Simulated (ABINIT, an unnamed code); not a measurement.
# Quasiparticle gap of B2O3 (Cmc2_1) in ABINIT, part 2 of 3

How does a plane-wave GW calculation on B2O3 (Cmc2_1) run from the first input to the gap?

ABINIT 10.8.3; LDA and many-body steps on it, plane waves. Known limits of the many-body steps: not at the basis limit; coarse k mesh.

So far. Step 2 (Ground state): The gap is indirect, with the least direct gap 0.29 eV higher.

### 3. Bands along the symmetry lines

Level of this step: DFT, LDA, plane waves, norm-conserving pseudopotentials (ABINIT).

Levels along a band path, at the cheap level, show where the edges lie and whether the meshes to come will hold them.

Input file run.abi:

```
acell 3*1.0 Angstrom
rprim 
  3.908652957500 -2.309224812200 0.000000000000
  3.908652957500 2.309224812200 0.000000000000
  0.000000000000 0.000000000000 4.133428500000
ntypat 2
znucl 5 8
natom 10
typat 1 1 1 1 2 2 2 2 2 2
xred 
  0.324448730000 0.005559930000 0.432205470000
  0.675551270000 0.994440070000 0.932205470000
  0.005559930000 0.324448730000 0.932205470000
  0.994440070000 0.675551270000 0.432205470000
  0.245118930000 0.754881070000 0.499814370000
  0.754881070000 0.245118930000 0.999814370000
  0.660523020000 0.921122190000 0.581586350000
  0.339476980000 0.078877810000 0.081586350000
  0.921122190000 0.660523020000 0.081586350000
  0.078877810000 0.339476980000 0.581586350000
pp_dirpath "pseudos"
pseudos "B.upf, O.upf"
ecut 36
iscf -2
irdden 1
kptopt 0
nkpt 48
kpt 
  0.00000000 0.00000000 0.00000000
  0.12500000 0.12500000 0.00000000
  0.25000000 0.25000000 0.00000000
  0.37500000 0.37500000 0.00000000
  0.50000000 0.50000000 0.00000000
  0.54068485 0.45931515 0.00000000
  0.58136970 0.41863030 0.00000000
  0.62205455 0.37794545 0.00000000
  0.66273940 0.33726060 0.00000000
  0.33726060 -0.33726060 0.00000000
  0.25294545 -0.25294545 0.00000000
  0.16863030 -0.16863030 0.00000000
  0.08431515 -0.08431515 0.00000000
  0.00000000 0.00000000 0.00000000
  0.00000000 0.00000000 -0.12500000
  0.00000000 0.00000000 -0.25000000
  0.00000000 0.00000000 -0.37500000
  0.00000000 0.00000000 -0.50000000
  0.08431515 -0.08431515 -0.50000000
  0.16863030 -0.16863030 -0.50000000
  0.25294545 -0.25294545 -0.50000000
  0.33726060 -0.33726060 -0.50000000
  0.66273940 0.33726060 -0.50000000
  0.62205455 0.37794545 -0.50000000
  0.58136970 0.41863030 -0.50000000
  0.54068485 0.45931515 -0.50000000
  0.50000000 0.50000000 -0.50000000
  0.50000000 0.50000000 -0.37500000
  0.50000000 0.50000000 -0.25000000
  0.50000000 0.50000000 -0.12500000
  0.50000000 0.50000000 0.00000000
  0.00000000 0.00000000 0.00000000
  0.12500000 0.00000000 0.00000000
  0.25000000 0.00000000 0.00000000
  0.37500000 0.00000000 0.00000000
  0.50000000 0.00000000 0.00000000
  0.50000000 0.00000000 -0.12500000
  0.50000000 0.00000000 -0.25000000
  0.50000000 0.00000000 -0.37500000
  0.50000000 0.00000000 -0.50000000
  0.37500000 0.00000000 -0.50000000
  0.25000000 0.00000000 -0.50000000
  0.12500000 0.00000000 -0.50000000
  0.00000000 0.00000000 -0.50000000
  0.12500000 0.12500000 -0.50000000
  0.25000000 0.25000000 -0.50000000
  0.37500000 0.37500000 -0.50000000
  0.50000000 0.50000000 -0.50000000
istwfk *1
nband 31
nbdbuf 2
tolwfr 1e-08
nstep 40
prtwf 0
prtvol 0
indata_prefix "in"
outdata_prefix "out"
tmpdata_prefix "tmp"
```

On the command line:

```
OMP_NUM_THREADS=1 mpirun -n 4 abinit run.abi > log
```

Numbers of over 12 decimals in the logs are rounded to 6 here.

The program printed:

```text
.Version 10.8.3 of ABINIT. v10.8.2 released Aug 2026.

 Symmetries : space group Cm c 2_1 (# 36); Bravais oC (1-face-center ortho.)
[... echo of the input left out ...]
== DATASET  1 ==================================================================
-   mpi_nproc: 4, omp_nthreads: 1 (-1 if OMP is not activated)

--- !DatasetInfo
iteration_state: {dtset: 1, }
dimensions: {natom: 10, nkpt: 48, mband: 31, nsppol: 1, nspinor: 1, nspden: 1, mpw: 5222, }
cutoff_energies: {ecut:  36.0, pawecutdg:  -1.0, }
electrons: {nelect:   4.80000000E+01, charge:   0.00000000E+00, occopt:   1.00000000E+00, tsmear:   1.00000000E-02, }

 Real(R)+Recip(G) space primitive vectors, cartesian coordinates (Bohr,Bohr^-1):
 R(1)=  7.3862836 -4.3638025  0.0000000  G(1)=  0.0676930 -0.1145790  0.0000000
 R(2)=  7.3862836  4.3638025  0.0000000  G(2)=  0.0676930  0.1145790  0.0000000
 R(3)=  0.0000000  0.0000000  7.8110478  G(3)=  0.0000000  0.0000000  0.1280238
 Unit cell volume ucvol=  5.0353580E+02 bohr^3
 Angles (23,13,12)=  9.00000000E+01  9.00000000E+01  6.11490279E+01 degrees

 getcut: wavevector=  0.0000  0.0000  0.0000  ngfft=  48  48  45
         ecut(hartree)=     36.000   => boxcut(ratio)=   2.07192

--- Pseudopotential description ------------------------------------------------
- B Generated using ONCVPSP code by D. R. Hamann
-  5.00000   3.00000  180309                  znucl, zion, pspdat
12 -1012 1 -1 1498                            pspcod,pspxc,lmax,lloc,mmax
     nproj     2     2     0
  pspatm : epsatm=    3.19369156
         --- l  ekb(1:nproj) -->
             0    8.437831    1.245441
             1   -3.670611   -0.766497
 pspatm: atomic psp has been read  and splines computed

- O Generated using ONCVPSP code by D. R. Hamann
-  8.00000   6.00000  201201                  znucl, zion, pspdat
12 -1012 2 -1 926                             pspcod,pspxc,lmax,lloc,mmax
     nproj     2     2     1
  pspatm : epsatm=    6.27558587
         --- l  ekb(1:nproj) -->
             0    6.026028    0.816167
[...]
2   -1.033686
 pspatm: atomic psp has been read  and splines computed

--------------------------------------------------------------------------------

================================================================================
 prteigrs : about to open file out_EIG
 Non-SCF case, kpt    1 (  0.00000  0.00000  0.00000), residuals and eigenvalues=
  4.49E-09  2.21E-09  2.34E-09  2.24E-09  2.47E-09  2.32E-09  7.20E-09  3.69E-09
  3.01E-09  4.55E-09  6.29E-09  6.76E-09  4.50E-09  8.52E-09  3.49E-09  4.27E-09
  4.28E-09  9.91E-09  9.55E-09  4.26E-09  4.25E-09  9.41E-09  8.42E-09  6.94E-09
  8.91E-09  9.15E-09  7.73E-09  9.23E-09  6.64E-09  6.01E-05  2.27E-04
 -6.9597E-01 -5.8491E-01 -5.8039E-01 -5.7191E-01 -5.3952E-01 -5.3546E-01
 -2.6114E-01 -2.4631E-01 -2.3927E-01 -1.8659E-01 -1.6681E-01 -1.4537E-01
[...]
iteration_state: {dtset: 1, }
comment   : Summary of ground state results
lattice_vectors:
- [  7.3862836,  -4.3638025,   0.0000000, ]
- [  7.3862836,   4.3638025,   0.0000000, ]
- [  0.0000000,   0.0000000,   7.8110478, ]
lattice_lengths: [   8.57904,    8.57904,    7.81105, ]
lattice_angles: [ 90.000,  90.000,  61.149, ] # degrees, (23, 13, 12)
lattice_volume:   5.0353580E+02
convergence: {deltae:  0.000E+00, res2:  0.000E+00, residm:  9.983E-09, diffor:  0.000E+00, }
etotal    :  -1.11314792E+02
entropy   :   0.00000000E+00
fermie    :   1.05660548E-01
cartesian_stress_tensor: null
pressure_GPa: null
xred      :
- [  3.2445E-01,   5.5599E-03,   4.3221E-01,  B]
- [  6.7555E-01,   9.9444E-01,   9.3221E-01,  B]
- [  5.5599E-03,   3.2445E-01,   9.3221E-01,  B]
- [  9.9444E-01,   6.7555E-01,   4.3221E-01,  B]
- [  2.4512E-01,   7.5488E-01,   4.9981E-01,  O]
- [  7.5488E-01,   2.4512E-01,   9.9981E-01,  O]
- [  6.6052E-01,   9.2112E-01,   5.8159E-01,  O]
- [  3.3948E-01,   7.8878E-02,   8.1586E-02,  O]
- [  9.2112E-01,   6.6052E-01,   8.1586E-02,  O]
- [  7.8878E-02,   3.3948E-01,   5.8159E-01,  O]
cartesian_forces: null
force_length_stats: {min: null, max: null, mean: null, }

 Integrated electronic density in atomic spheres:
 ------------------------------------------------
 Atom  Sphere_radius  Integrated_density
[...]
================================================================================

 ----iterations are completed or convergence reached----

 Mean square residual over all n,k,spin=   56.718E-10; max=  99.835E-10
 reduced coordinates (array xred) for   10 atoms
[...]
0.921122190000      0.660523020000      0.081586350000
       0.078877810000      0.339476980000      0.581586350000

 cartesian coordinates (angstrom) at end:
    1      1.289889    -0.736386     1.786490
    2      6.527417     0.736386     3.853205
    3      1.289889     0.736386     3.853205
[...]
9      6.182102    -0.601782     0.337231
   10      1.635204     0.601782     2.403946
 length scales=  1.889726125908  1.889726125908  1.889726125908 bohr
              =  1.000000000000  1.000000000000  1.000000000000 angstroms
 prteigrs : about to open file out_EIG
 Eigenvalues (hartree) for nkpt=  48  k points:
 kpt#   1, nband= 31, wtk=  1.00000, kpt=  0.0000  0.0000  0.0000 (reduced coord)
[...]
kpt#   2, nband= 31, wtk=  1.00000, kpt=  0.1250  0.1250  0.0000 (reduced coord)
[...]
kpt#   3, nband= 31, wtk=  1.00000, kpt=  0.2500  0.2500  0.0000 (reduced coord)
[...]
kpt#  47, nband= 31, wtk=  1.00000, kpt=  0.3750  0.3750 -0.5000 (reduced coord)
[...]
0.44085    0.44085    0.46117    0.46117    0.53076    0.53088    0.54311
 kpt#  48, nband= 31, wtk=  1.00000, kpt=  0.5000  0.5000 -0.5000 (reduced coord)
[...]
-0.16895   -0.16895   -0.11214   -0.11214   -0.10989   -0.10989   -0.08195   -0.08195
  -0.00849   -0.00849    0.04688    0.04688    0.05782    0.05782    0.08579    0.08579
   0.44511    0.44511    0.45313    0.45313    0.53898    0.53964    0.54103

== END DATASET(S) ==============================================================
================================================================================

 -outvars: echo values of variables after computation  --------
            nband          31
             nkpt          48
          spgroup          36
 [... the other variables as echoed above ...]

 Calculation completed.
```

This step gave:

| Quantity | Value |
| --- | --- |
| gap | 8.453 eV |
| k of the valence top | 0, 0, -0.375 |
| k of the conduction bottom | 0, 0, 0 |
| least direct gap | 8.726 eV |

The gap is 8.453 eV, +0.019 eV from the run before at this level.

Electronic bands along the path, in eV, zero at the top of the highest filled band:

```tsv
point	band 21	band 22	band 23	band 24	band 25	band 26	band 27	band 28
Γ	-1.43	-0.64	-0.30	-0.27	8.45	8.98	9.51	10.34
Y	-0.89	-0.79	-0.77	-0.43	9.03	9.40	9.56	10.12
F0	-1.15	-0.84	-0.80	-0.39	8.68	9.42	10.20	11.11
jump to Δ0	-1.15	-0.84	-0.80	-0.39	8.68	9.42	10.20	11.11
Γ	-1.43	-0.64	-0.30	-0.27	8.45	8.98	9.51	10.34
Z	-0.82	-0.82	-0.03	-0.03	8.88	8.88	10.50	10.50
B0	-1.13	-1.13	-0.41	-0.41	9.26	9.26	9.85	9.85
jump to G0	-1.13	-1.13	-0.41	-0.41	9.26	9.26	9.85	9.85
T	-1.28	-1.28	-0.52	-0.52	9.26	9.26	9.47	9.47
Y	-0.89	-0.79	-0.77	-0.43	9.03	9.40	9.56	10.12
jump to Γ	-1.43	-0.64	-0.30	-0.27	8.45	8.98	9.51	10.34
S	-1.41	-0.79	-0.45	-0.22	9.47	9.57	9.62	10.36
R	-0.55	-0.55	-0.34	-0.34	9.36	9.36	10.20	10.20
Z	-0.82	-0.82	-0.03	-0.03	8.88	8.88	10.50	10.50
T	-1.28	-1.28	-0.52	-0.52	9.26	9.26	9.47	9.47
```

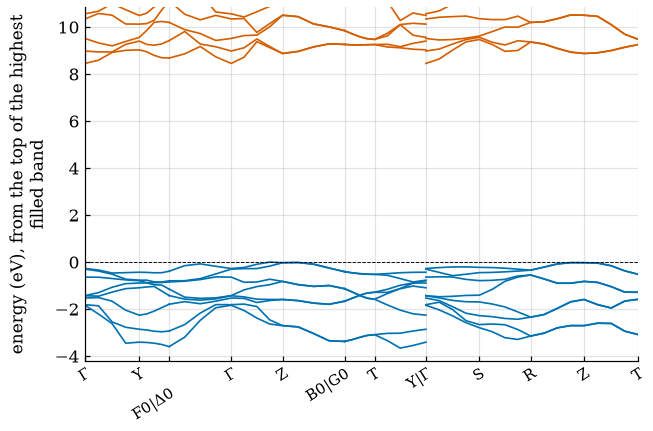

Electronic bands along the path; lines of filled and empty bands in two colours.

### 4. Empty states on the mesh, 3×3×2 mesh, 66 bands

The sums over transitions need many empty states on a uniform mesh; this step solves for them.

Input file run.abi:

```
acell 3*1.0 Angstrom
rprim 
  3.908652957500 -2.309224812200 0.000000000000
  3.908652957500 2.309224812200 0.000000000000
  0.000000000000 0.000000000000 4.133428500000
ntypat 2
znucl 5 8
natom 10
typat 1 1 1 1 2 2 2 2 2 2
xred 
  0.324448730000 0.005559930000 0.432205470000
  0.675551270000 0.994440070000 0.932205470000
  0.005559930000 0.324448730000 0.932205470000
  0.994440070000 0.675551270000 0.432205470000
  0.245118930000 0.754881070000 0.499814370000
  0.754881070000 0.245118930000 0.999814370000
  0.660523020000 0.921122190000 0.581586350000
  0.339476980000 0.078877810000 0.081586350000
  0.921122190000 0.660523020000 0.081586350000
  0.078877810000 0.339476980000 0.581586350000
pp_dirpath "pseudos"
pseudos "B.upf, O.upf"
ecut 36
ngkpt 3 3 2
nshiftk 1
shiftk 0 0 0
kptopt 1
chksymbreak 0
iscf -2
irdden 1
istwfk *1
nband 66
nbdbuf 6
tolwfr 1e-09
nstep 60
prtvol 0
indata_prefix "in"
outdata_prefix "out"
tmpdata_prefix "tmp"
```

The program printed:

```text
.Version 10.8.3 of ABINIT. v10.8.2 released Aug 2026.

 Symmetries : space group Cm c 2_1 (# 36); Bravais oC (1-face-center ortho.)
[... echo of the input left out ...]
== DATASET  1 ==================================================================
-   mpi_nproc: 4, omp_nthreads: 1 (-1 if OMP is not activated)

--- !DatasetInfo
iteration_state: {dtset: 1, }
dimensions: {natom: 10, nkpt: 8, mband: 66, nsppol: 1, nspinor: 1, nspden: 1, mpw: 5220, }
cutoff_energies: {ecut:  36.0, pawecutdg:  -1.0, }
electrons: {nelect:   4.80000000E+01, charge:   0.00000000E+00, occopt:   1.00000000E+00, tsmear:   1.00000000E-02, }

 Real(R)+Recip(G) space primitive vectors, cartesian coordinates (Bohr,Bohr^-1):
 R(1)=  7.3862836 -4.3638025  0.0000000  G(1)=  0.0676930 -0.1145790  0.0000000
 R(2)=  7.3862836  4.3638025  0.0000000  G(2)=  0.0676930  0.1145790  0.0000000
 R(3)=  0.0000000  0.0000000  7.8110478  G(3)=  0.0000000  0.0000000  0.1280238
 Unit cell volume ucvol=  5.0353580E+02 bohr^3
 Angles (23,13,12)=  9.00000000E+01  9.00000000E+01  6.11490279E+01 degrees

 getcut: wavevector=  0.0000  0.0000  0.0000  ngfft=  48  48  45
         ecut(hartree)=     36.000   => boxcut(ratio)=   2.07192

--- Pseudopotential description ------------------------------------------------
- B Generated using ONCVPSP code by D. R. Hamann
-  5.00000   3.00000  180309                  znucl, zion, pspdat
12 -1012 1 -1 1498                            pspcod,pspxc,lmax,lloc,mmax
     nproj     2     2     0
  pspatm : epsatm=    3.19369156
         --- l  ekb(1:nproj) -->
             0    8.437831    1.245441
             1   -3.670611   -0.766497
 pspatm: atomic psp has been read  and splines computed

- O Generated using ONCVPSP code by D. R. Hamann
-  8.00000   6.00000  201201                  znucl, zion, pspdat
12 -1012 2 -1 926                             pspcod,pspxc,lmax,lloc,mmax
     nproj     2     2     1
  pspatm : epsatm=    6.27558587
         --- l  ekb(1:nproj) -->
             0    6.026028    0.816167
[...]
2   -1.033686
 pspatm: atomic psp has been read  and splines computed

--------------------------------------------------------------------------------

================================================================================
 prteigrs : about to open file out_EIG
 Non-SCF case, kpt    1 (  0.00000  0.00000  0.00000), residuals and eigenvalues=
  6.97E-10  7.10E-10  3.86E-10  3.83E-10  3.95E-10  4.93E-10  7.87E-10  5.83E-10
  6.07E-10  6.57E-10  4.47E-10  8.08E-10  3.89E-10  2.23E-10  6.29E-10  4.23E-10
  4.05E-10  1.60E-10  3.04E-10  4.10E-10  2.66E-10  9.36E-11  2.37E-10  2.36E-10
[...]
3.06E-05  4.59E-04
 -6.9597E-01 -5.8491E-01 -5.8039E-01 -5.7191E-01 -5.3952E-01 -5.3546E-01
 -2.6114E-01 -2.4631E-01 -2.3927E-01 -1.8659E-01 -1.6681E-01 -1.4537E-01
 -1.0812E-01 -1.0397E-01 -7.2910E-02 -4.5462E-02  3.7499E-02  3.8366E-02
[...]
1.0969E+00  1.1576E+00  1.1642E+00  1.1718E+00  1.1776E+00  1.1786E+00
  1.2191E+00  1.2405E+00  1.2721E+00  1.2871E+00  1.3377E+00  1.3602E+00
 prteigrs : prtvol=0 or 1, do not print more k-points.

--- !ResultsGS
iteration_state: {dtset: 1, }
comment   : Summary of ground state results
lattice_vectors:
- [  7.3862836,  -4.3638025,   0.0000000, ]
- [  7.3862836,   4.3638025,   0.0000000, ]
- [  0.0000000,   0.0000000,   7.8110478, ]
lattice_lengths: [   8.57904,    8.57904,    7.81105, ]
lattice_angles: [ 90.000,  90.000,  61.149, ] # degrees, (23, 13, 12)
lattice_volume:   5.0353580E+02
convergence: {deltae:  0.000E+00, res2:  0.000E+00, residm:  9.990E-10, diffor:  0.000E+00, }
etotal    :  -1.11314792E+02
entropy   :   0.00000000E+00
fermie    :   1.05660548E-01
cartesian_stress_tensor: null
pressure_GPa: null
xred      :
- [  3.2445E-01,   5.5599E-03,   4.3221E-01,  B]
- [  6.7555E-01,   9.9444E-01,   9.3221E-01,  B]
- [  5.5599E-03,   3.2445E-01,   9.3221E-01,  B]
- [  9.9444E-01,   6.7555E-01,   4.3221E-01,  B]
- [  2.4512E-01,   7.5488E-01,   4.9981E-01,  O]
- [  7.5488E-01,   2.4512E-01,   9.9981E-01,  O]
- [  6.6052E-01,   9.2112E-01,   5.8159E-01,  O]
- [  3.3948E-01,   7.8878E-02,   8.1586E-02,  O]
- [  9.2112E-01,   6.6052E-01,   8.1586E-02,  O]
- [  7.8878E-02,   3.3948E-01,   5.8159E-01,  O]
cartesian_forces: null
force_length_stats: {min: null, max: null, mean: null, }

 Integrated electronic density in atomic spheres:
 ------------------------------------------------
 Atom  Sphere_radius  Integrated_density
[...]
================================================================================

 ----iterations are completed or convergence reached----

 Mean square residual over all n,k,spin=   45.622E-11; max=  99.899E-11
 reduced coordinates (array xred) for   10 atoms
[...]
0.921122190000      0.660523020000      0.081586350000
       0.078877810000      0.339476980000      0.581586350000

 cartesian coordinates (angstrom) at end:
    1      1.289889    -0.736386     1.786490
    2      6.527417     0.736386     3.853205
    3      1.289889     0.736386     3.853205
[...]
9      6.182102    -0.601782     0.337231
   10      1.635204     0.601782     2.403946
 length scales=  1.889726125908  1.889726125908  1.889726125908 bohr
              =  1.000000000000  1.000000000000  1.000000000000 angstroms
 prteigrs : about to open file out_EIG
 Eigenvalues (hartree) for nkpt=   8  k points:
 kpt#   1, nband= 66, wtk=  0.05556, kpt=  0.0000  0.0000  0.0000 (reduced coord)
[...]
0.91259    0.92901    0.94617    0.98311    1.02779    1.06827    1.09690    1.15762
   1.16423    1.17184    1.17757    1.17861    1.21907    1.24049    1.27205    1.28708
   1.33773    1.36023
 prteigrs : prtvol=0 or 1, do not print more k-points.

== END DATASET(S) ==============================================================
================================================================================

 -outvars: echo values of variables after computation  --------
            nband          66
             nkpt           8
          spgroup          36
 [... the other variables as echoed above ...]

 Calculation completed.
```

Numbers from this step:

```
gap                                                           : 8.480 eV
k of the valence top                                          : 0, 0, 0.5
k of the conduction bottom                                    : 0, 0, 0
least direct gap                                              : 8.726 eV
k points computed                                             : 8
lowest point of the top converged band, above the valence top : 29.24 eV
```

On this mesh the gap is 8.480 eV. The earlier step found 8.434 eV, so this mesh misses an edge.

(Part 2 of 3 ends here.)

[Paths, hosts, dates, memory and timing lines, banners, echoed tables and standing remarks are left out of the program output.]

[Logs are printed without paths, hosts, clocks, repeated set-up lines and the standing remarks that a program may print on its own settings, such as how far it seeks lower states.]

[Runs of the session that timed out or met a known fault of the program may be left out.]

[Hosts, paths, dates, database ids (printed as entryN), source tags and the programs' standing remarks are cut or masked in the printed files.]

[G0W0 gaps are taken among the corrected bands and points alone; a level outside them can change the order at an edge.]

[Where the unnamed code stands beside ABINIT at settings called matched, ABINIT's density can come from a denser mesh and the files from another edition; pairs whose starting gaps differed by over 0.03 eV were left out, so agreement reads better than it is.]
